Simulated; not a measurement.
AgB2: single-point calculation

System: AgB2 (P6/mmm, 3 atoms in the cell).
Method: DFT PBE, spin-orbit coupling, plane waves, PAW; levels and slopes on a dense k mesh at the converged density.

The structure derives from an entry of the Crystallography Open Database.

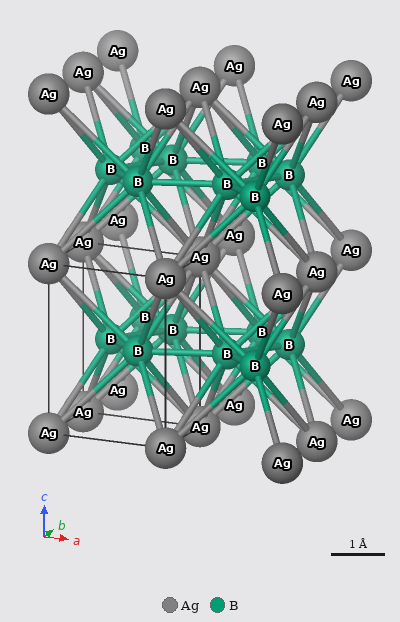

*The structure (ball-and-stick view of the cell of the calculation, repeated 2 × 2 × 2, seen slightly off an axis).*

Near neighbours in the crystal (not all of them lie inside the picture): Ag has 12 B at 2.37 Å; B has 6 Ag at 2.37 Å and 3 B at 1.73 Å.

### Input
```yaml
crystal:
  lattice:
    - [3.0, 0.0, 0.0]
    - [-1.5, 2.59807621, 0.0]
    - [0.0, 0.0, 3.24]
  atoms:
    - { symbol: Ag, position: [0.0, 0.0, 0.0] }
    - { symbol: B, position: [0.33333333, 0.66666667, 0.5] }
    - { symbol: B, position: [0.66666667, 0.33333333, 0.5] }
basis:
  ecutwfc: 420
kpoints:
  mp_grid: { grid: [18, 18, 12] }
hamiltonian:
  xc: pbe
scf:
  occupations: { method: gaussian, width: 0.05 }
output:
  forces: true
  eigenvalues: true
  eigenstates:
    nscf_kmesh: { grid: [24, 24, 20] }
    top_band: c12
    de_dk: true
    localisation: true
  stress: true
checkpoint:
  write: ck
  compress: false
  write_wavefunctions: false
  write_every: 100000
magnetization:
  noncollinear: true
  spin_orbit: true
```

Hardware: 1 thread of Arm Neoverse V1, 24 GiB of memory available, shared host.

Command:
```bash
dft run input.yaml --threads 1 --pin off --max-ram 3072MiB --backend cpu --events-out ev --progress --plain --runs-dir out
```

### Log
```
Engine: dft, aarch64-unknown-linux-gnu
Pseudopotentials: kind: paw_fr
Pseudopotential: Ag, paw_fr, valence charge 19, recommended cutoff 420 eV (normal), Ag.paw#standard-fr
Pseudopotential: B, paw_fr, valence charge 3, recommended cutoff 420 eV (normal), B.paw#standard-fr
Functional definition: PBE
  parameter kappa = 0.804
  parameter beta = 0.06672455060314922
  exchange = pbe_x(kappa = kappa, mu = beta*pi^2/3)
  correlation = pbe_c(beta = beta)
non-collinear run that drives no moment, with spin-orbit: no starting moment large enough to seed its density (crystal.atoms[].spin), no starting occupations that ask for one, no magnetisation constraint and no magnetic field, so the semilocal B_xc is pinned to zero
Crystal: 3 atoms, lattice volume = 25.253 Å³
Basis set: ecut = 420 eV, 491 PW (Γ), exchange–correlation on 48×48×48 points (8 copies of the dense FFT grid, shifted against one another)
Bands: 34, of which v1, the nominal top of the filled ones, is band 25 counted from 1 (24 counted from 0)
Symmetry: 24 space group operations + 24 with time reversal
Magnetic group: BNS 191.234 (UNI 1464), of the structure as read, at distance tolerance 2.9e-5 Å
k-points: 259 of 3888
Projection manifold: j_resolved (fully-relativistic pseudo-atomic orbitals)
Non-local potential: Ag, projectors of the file, l = 0: 3, l = 1: 4, l = 2: 4, l = 3: 2
Non-local potential: B, projectors of the file, l = 0: 2, l = 1: 4, l = 2: 2
PAW form: soft (Blöchl's): semilocal exchange-correlation on the pseudo side does not see the compensation charge
PAW one-centre angular grid: Ag, 590 points (default); XC on 96 Gauss nodes
PAW one-centre angular grid: B, 110 points (default); XC on 64 Gauss nodes
Initial density: superposition of atomic densities (chi_scale 0.1, normalization cell, long waves kept (reshape's long-wave potential 0.00 eV rms))
Initial wavefunctions: pseudopotential atomic-orbital guess
Functional: x = pbe(κ = 0.804, μ = 0.2195149727645171), c = pbe(β = 0.06672455060314922)
SCF iter   1: F=—  HF=-7905.996792 eV  |F-HF|=—  |Δ(HF+E_count)|=         —  Δρ=1.92e-1  dr2=1.52e1  dr2_m=0.00e0 (ungated)  ethr=3.10e-3  |M|=0.00e0 ∫|m|=0.00e0 μB  |m|>n=0.0e0 m-floor=0.0e0 τ_xc=0.0e0  β_m=0.30  ⟨swp⟩=6.2  Hψ=20402  notcnv=0  defer=16
preconditioner: auto → none  [metal: Δε(μ)=0.002 eV  Ē_g=11.407 eV  σ=0.050 eV  W_gap=0.02  n_scr=8 (ndim 8)  ℏωp=30.5 eV  f_vac=0.000  D(μ)=1.38/eV (n_scr^D=20)  sad-step TF]
SCF iter   2: F=—  HF=-7903.508109 eV  |F-HF|=—  |Δ(HF+E_count)|=    2.49e0  Δρ=1.08e-1  dr2=5.32e0  dr2_m=0.00e0 (ungated)  ethr=3.10e-3  |M|=0.00e0 ∫|m|=0.00e0 μB  |m|>n=0.0e0 m-floor=0.0e0 τ_xc=0.0e0  β_m=0.48  ⟨swp⟩=3.4  Hψ=9229  notcnv=0  defer=960
SCF iter   3: F=—  HF=-7901.856162 eV  |F-HF|=—  |Δ(HF+E_count)|=    1.65e0  Δρ=1.76e-2  dr2=5.51e-2  dr2_m=0.00e0 (ungated)  ethr=3.10e-3  |M|=0.00e0 ∫|m|=0.00e0 μB  |m|>n=0.0e0 m-floor=0.0e0 τ_xc=0.0e0  β_m=0.53  ⟨swp⟩=3.0  Hψ=8809  notcnv=0  defer=950
SCF iter   4: F=—  HF=-7901.855700 eV  |F-HF|=—  |Δ(HF+E_count)|=   4.62e-4  Δρ=7.36e-3  dr2=9.57e-3  dr2_m=0.00e0 (ungated)  ethr=2.20e-4  |M|=0.00e0 ∫|m|=0.00e0 μB  |m|>n=0.0e0 m-floor=0.0e0 τ_xc=0.0e0  β_m=0.67  ⟨swp⟩=3.1  Hψ=9309  notcnv=0  defer=950
SCF iter   5: F=—  HF=-7901.858428 eV  |F-HF|=—  |Δ(HF+E_count)|=   2.73e-3  Δρ=1.57e-3  dr2=5.66e-4  dr2_m=0.00e0 (ungated)  ethr=3.83e-5  |M|=0.00e0 ∫|m|=0.00e0 μB  |m|>n=0.0e0 m-floor=0.0e0 τ_xc=0.0e0  β_m=0.83  ⟨swp⟩=2.0  Hψ=7927  notcnv=0  defer=950
SCF iter   6: F=—  HF=-7901.858400 eV  |F-HF|=—  |Δ(HF+E_count)|=   2.77e-5  Δρ=1.06e-3  dr2=4.20e-4  dr2_m=0.00e0 (ungated)  ethr=2.26e-6  |M|=0.00e0 ∫|m|=0.00e0 μB  |m|>n=0.0e0 m-floor=0.0e0 τ_xc=0.0e0  β_m=0.72  ⟨swp⟩=2.0  Hψ=6090  notcnv=0  defer=950
SCF iter   7: F=—  HF=-7901.858308 eV  |F-HF|=—  |Δ(HF+E_count)|=   9.29e-5  Δρ=4.26e-4  dr2=6.65e-5  dr2_m=0.00e0 (ungated)  ethr=1.68e-6  |M|=0.00e0 ∫|m|=0.00e0 μB  |m|>n=0.0e0 m-floor=0.0e0 τ_xc=0.0e0  β_m=0.86  ⟨swp⟩=1.1  Hψ=4215  notcnv=0  defer=950
SCF iter   8: F=—  HF=-7901.858290 eV  |F-HF|=—  |Δ(HF+E_count)|=   1.72e-5  Δρ=8.07e-5  dr2=2.47e-6  dr2_m=0.00e0 (ungated)  ethr=2.66e-7  |M|=0.00e0 ∫|m|=0.00e0 μB  |m|>n=0.0e0 m-floor=0.0e0 τ_xc=0.0e0  β_m=0.84  ⟨swp⟩=2.2  Hψ=5520  notcnv=0  defer=950
SCF iter   9: F=—  HF=-7901.858292 eV  |F-HF|=—  |Δ(HF+E_count)|=   1.77e-6  Δρ=9.74e-6  dr2=3.18e-8  dr2_m=0.00e0 (ungated)  ethr=9.89e-9  |M|=0.00e0 ∫|m|=0.00e0 μB  |m|>n=0.0e0 m-floor=0.0e0 τ_xc=0.0e0  β_m=0.86  ⟨swp⟩=2.2  Hψ=5666  notcnv=0  defer=950
SCF iter  10: F=—  HF=-7901.858292 eV  |F-HF|=—  |Δ(HF+E_count)|=   7.44e-9  Δρ=1.05e-6  dr2=3.54e-10  dr2_m=0.00e0 (ungated)  ethr=1.27e-10  |M|=0.00e0 ∫|m|=0.00e0 μB  |m|>n=0.0e0 m-floor=0.0e0 τ_xc=0.0e0  β_m=0.91  ⟨swp⟩=2.2  Hψ=5938  notcnv=0  defer=950
SCF iter  11: F=-7901.858292 eV  HF=-7901.858292 eV  |F-HF|=9.09e-13  |Δ(HF+E_count)|=  9.91e-11  Δρ=2.86e-8  dr2=2.17e-13  dr2_m=0.00e0 (ungated)  ethr=1.00e-12  |M|=0.00e0 ∫|m|=0.00e0 μB  |m|>n=0.0e0 m-floor=0.0e0 τ_xc=0.0e0  ⟨swp⟩=9.0  Hψ=23339  notcnv=0
SCF 1 converged in 11 iterations: F = -7901.858292 eV  dr2 = 2.17e-13
  greatest PAW one-centre occupation: 1.000 electrons in one spin orbital (limit 2), on the Ag atom at site 0 (counted from 0), in its partial waves of l = 0
```

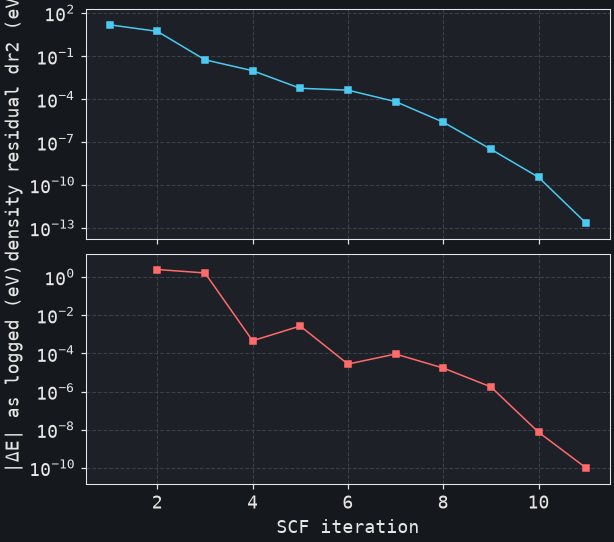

*Convergence of the self-consistent field: density residual dr2 and size of the energy change against the SCF iteration.*

The residual falls at every step.

```
NSCF: frozen V_eff on 671 k-points
SCF converged after 11 iterations
Magnetization: |M| = 0.0000 μB,  M = (+0.0000, +0.0000, +0.0000) μB
Absolute magnetization: 0.0000 μB (∫|m|)
  site 0: m = (+0.0000, +0.0000, +0.0000) μB, |m| = 0.0000 μB  (R = 0.98 Å)
  site 1: m = (+0.0000, +0.0000, +0.0000) μB, |m| = 0.0000 μB  (R = 0.71 Å)
  site 2: m = (+0.0000, +0.0000, +0.0000) μB, |m| = 0.0000 μB  (R = 0.71 Å)
Free energy (F): -7901.858292 eV
Harris-Foulkes:  -7901.858292 eV  (|F-HF|=9.09e-13)
Internal energy: -7901.855379 eV  (E = F + TS)
E sigma→0 (E₀):  -7901.856836 eV
Entropy (-TS):   -0.002913 eV (-0.971 meV/atom)
Fermi energy:    18.566565 eV
--- Per-component energies (eV) ---
  E_band       = -162.652017
  E_kinetic    = 633.623146
  E_local      = -2343.334935  (includes V_loc(G=0)·N_el)
  E_nonlocal   = 103.176493
  E_hartree    = 1087.498133
  E_xc         = -252.923849
  E_vxc        = -316.396691  (∫ρ·V_xc dr)
  E_paw        = -4060.295283  (= ΣΔE_a)
  E_vpaw       = -414.716617  (= ΣTr[D̂ρ^β])
  E_aug_tail   = 0.000325  (compensation charges beyond the density's cutoff)
  E_ewald      = -3069.599408
  E_smearing   = -0.002913  (= −TS)
  E_closure    = -0.000000  (closes the sum)
  Σ components = -7901.858292   (vs F -7901.858292, Δ=0.00e0)
--- Forces (eV/Å), atoms counted from 1 ---
  atom   1  Ag    -0.00000000     0.00000000     0.00000000
  atom   2  B      0.00000000    -0.00000000     0.00000000
  atom   3  B     -0.00000000     0.00000000     0.00000000
  max |Σ_I F_I| component: 3.70e-17 eV/Å
--- Stress (GPa, compression-positive) ---
       42.847530      -0.000000       0.000000
       -0.000000      42.847530       0.000000
        0.000000       0.000000      76.001936
  P = ⅓ Tr σ = 53.8990 GPa (538.990 kbar)
--- Band table (eV; the first three rows and the last of 259) ---
  k-point 0: bands = ["-74.5037", "-74.5037", "-41.5230", "-41.5230", "-36.4376", "-36.4376", "-36.4147", "-36.4147", "4.1682", "4.1682", "11.3809", "11.3809", "11.7357", "11.7357", "12.1195", "12.1195", "13.4066", "13.4066", "13.6379", "13.6379", "15.3247", "15.3247", "19.5838", "19.5838", "19.6868", "19.6868", "24.1004", "24.1004", "24.2341", "24.2341", "24.2691", "24.2691", "25.7392", "25.7392"]
  k-point 1: bands = ["-74.5037", "-74.5037", "-41.5233", "-41.5233", "-36.4375", "-36.4375", "-36.4160", "-36.4160", "4.2600", "4.2600", "11.3203", "11.3203", "11.7675", "11.7675", "12.1557", "12.1557", "13.3461", "13.3461", "13.5817", "13.5817", "15.0881", "15.0881", "19.5002", "19.5002", "19.5970", "19.5970", "24.2858", "24.2858", "24.4237", "24.4237", "24.7373", "24.7373", "25.6987", "25.6987"]
  k-point 2: bands = ["-74.5035", "-74.5035", "-41.5243", "-41.5243", "-36.4371", "-36.4371", "-36.4194", "-36.4194", "4.5300", "4.5300", "11.0952", "11.0952", "11.8565", "11.8565", "12.2580", "12.2580", "13.1821", "13.1821", "13.4348", "13.4348", "14.5789", "14.5789", "19.2714", "19.2714", "19.3507", "19.3507", "24.8208", "24.8208", "24.9586", "24.9586", "25.5934", "25.5934", "25.9654", "25.9654"]
  k-point 258: bands = ["-74.4949", "-74.4949", "-41.5561", "-41.5561", "-36.5033", "-36.5033", "-36.4453", "-36.4453", "8.6528", "8.6528", "8.7226", "8.7226", "11.6914", "11.6914", "11.9258", "11.9258", "12.3212", "12.3212", "13.9264", "13.9264", "17.1360", "17.1360", "17.2869", "17.2869", "18.2749", "18.2749", "18.3199", "18.3199", "21.7625", "21.7625", "30.2640", "30.2640", "30.2664", "30.2664"]
--- Fermi surface from the table of eigenstates, both spin states counted (twice the sheets' area in a run without spin) ---
  How far the three rows differ hints at the mesh's error and does not bound it.
  reading                E - E_F (eV)   area (Å⁻²)  resistivity times mean free path along x, y, z (Ω·m²), under one mean free path over the surface
  by tetrahedra               -0.0109       48.779  6.7631e-16  6.7631e-16  5.4660e-16
  by the states' slopes       -0.0032       47.649  6.9638e-16  6.9638e-16  5.5438e-16
  on every second point       -0.0179       51.257  6.3798e-16  6.3798e-16  5.2769e-16
```

### Key numbers

```json
{"quantity": "outcome", "value": "converged"}
{"quantity": "space group (tolerance 0.01 Å)", "value": "P6/mmm (191)"}
{"quantity": "electrons treated", "value": "25"}
{"quantity": "free energy", "value": "−7901.8583 eV"}
{"quantity": "Fermi energy", "value": "18.567 eV"}
{"quantity": "net moment of the cell", "value": "0.00 μB"}
{"quantity": "integrated absolute moment", "value": "0.00 μB"}
{"quantity": "pressure", "value": "53.90 GPa"}
{"quantity": "largest force (length of the vector)", "value": "under 0.001 eV/Å"}
{"quantity": "wall time", "value": "2.9 min"}
{"quantity": "peak memory", "value": "0.75 GiB"}
```
